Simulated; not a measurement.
# Formation energy of Mg_i in Li₆MgBr₈

A Mg interstitial, placed in a void with 7 neighbours (Mg_i) in Li₆MgBr₈ (Fm3̄m), in a supercell of 60 atoms, by PBEsol. Formation energies are given with chemical potentials of the pure elements. For Mg this is the Mg-rich limit, where the defect costs the least; other conditions shift all charge states alike. The solid line is the lowest formation energy, dotted lines continue each charge state, and the slope is the charge.

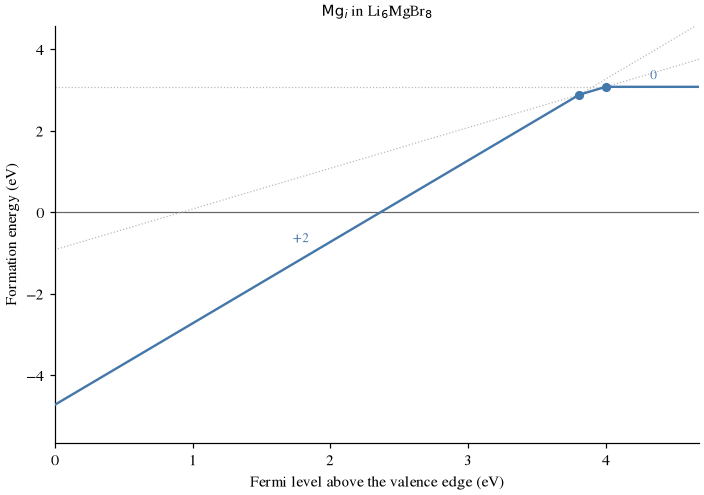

**Which charge state is the lowest with the Fermi level 2.8 eV above the valence edge, and what does the defect cost there?** +2, at 0.87 eV.

**Where is the level ε(+1/0)?** 4.00 eV above the valence edge, which is 0.68 eV below the conduction edge.

**Does it act as a donor or an acceptor when the Fermi level is in the middle of the gap?** As a donor: it is positively charged.

Where a line runs below zero the crystal would take up the defect until the Fermi level has moved. Charge states from +2 to −1 were run. In charge state −1 carriers would sit in a band of the host, so it is left out. Only this site was run; in some charge states another one may be lower. Charged states carry corrections for the periodic images and the potential's zero, of up to 1.05 eV. The gap of 4.68 eV is that of PBEsol, which is as a rule too small; with a hybrid functional levels can move by an eV or more too. The host's structure is taken as given; whether Li₆MgBr₈ has it at room conditions isn't tested.

Unless a measurement is named, the values are calculated.

Wall times in the study that this comes from, which may hold more runs than are used here, all on 4 threads of Arm Neoverse V1, shared host:

| run | level | formula | atoms | charge | k-mesh | cutoff | runs | wall time |
| --- | --- | --- | --- | --- | --- | --- | --- | --- |
| relaxation of atoms | PBEsol, spin-polarised | Li24Mg5Br32 | 61 | -1 | 1×1×1 | 420 eV | 1 | 7.6 min |
| relaxation of atoms | PBEsol | Li24Mg5Br32 | 61 | 0 | 1×1×1 | 420 eV | 1 | 2.7 min |
| relaxation of atoms | PBEsol, spin-polarised | Li24Mg5Br32 | 61 | +1 | 1×1×1 | 420 eV | 1 | 12 min |
| relaxation of atoms | PBEsol | Li24Mg5Br32 | 61 | +2 | 1×1×1 | 420 eV | 1 | 3.4 min |
| relaxation of atoms | PBEsol | Li6MgBr8 | 60 | 0 | 1×1×1 | 420 eV | 1 | 15 s |
| SCF and bands | PBEsol | Li6MgBr8 | 15 | 0 | 5×5×5 | 420 eV | 2 | 17 to 18 s each |
| SCF and fields at the nuclei, from a saved state | PBEsol, spin-polarised | Li24Mg5Br32 | 61 | -1 | 2×2×2 | 420 eV | 1 | 3.9 min |
| SCF, from a saved state | PBEsol | Li24Mg5Br32 | 61 | 0 | 2×2×2 | 420 eV | 4 | 85 to 99 s each |
| SCF and fields at the nuclei, from a saved state | PBEsol, spin-polarised | Li24Mg5Br32 | 61 | +1 | 2×2×2 | 420 eV | 1 | 4.1 min |
| SCF, from a saved state | PBEsol | Li24Mg5Br32 | 61 | +2 | 2×2×2 | 420 eV | 1 | 99 s |
| SCF | PBEsol | Li6MgBr8 | 60 | 0 | 2×2×2 | 420 eV | 1 | 13 s |
| place-levels (post-processing) | PBEsol | Li24Mg5Br32 | 61 | 0 | – | – | 1 | 0.51 s |

Each time is that of one step. Some steps read the files of earlier runs, which need not all be listed here.
